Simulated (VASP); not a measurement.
# WN₂: electron bands

WN₂, hexagonal, space group P6̄m2 (No. 187), a = 2.916 Å and c = 3.901 Å. The bands below were taken from an LDA calculation with spin–orbit coupling by VASP (10 × 10 × 8 k-points). Zero is the top of the valence band.

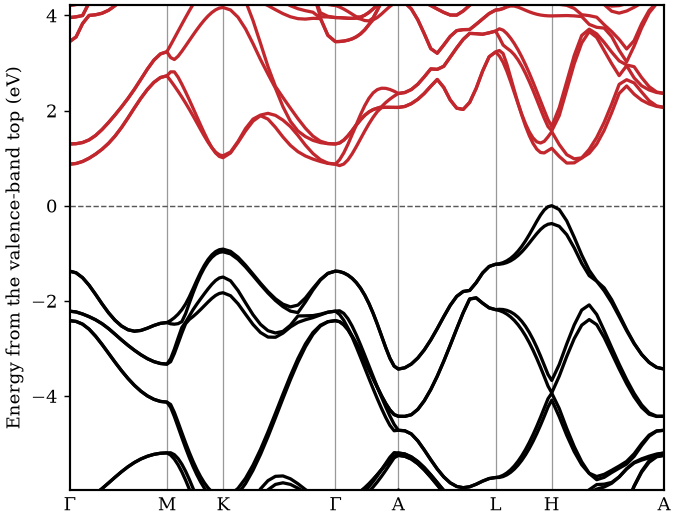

**Where on the path is the highest filled state?** At H.

**Where is the bottom of the conduction band?** Between Γ and A (about 7 % of the way from Γ).

**Is the gap on this path direct, and how large is it?** Indirect, 0.84 eV; the smallest vertical gap is 1.12 eV.

Gaps from LDA tend to fall short of measured ones, often by a third or more. The structure is taken as given: this run doesn't tell whether it is the form that the compound takes at room conditions.

Cost of the run (VASP, SCF and bands, LDA, spin-orbit, WN2, 3 atoms, k-mesh 10×10×8, cutoff 520 eV): 1.7 min of wall time on 4 MPI ranks of Intel Xeon Platinum 8488C (Sapphire Rapids), shared host.
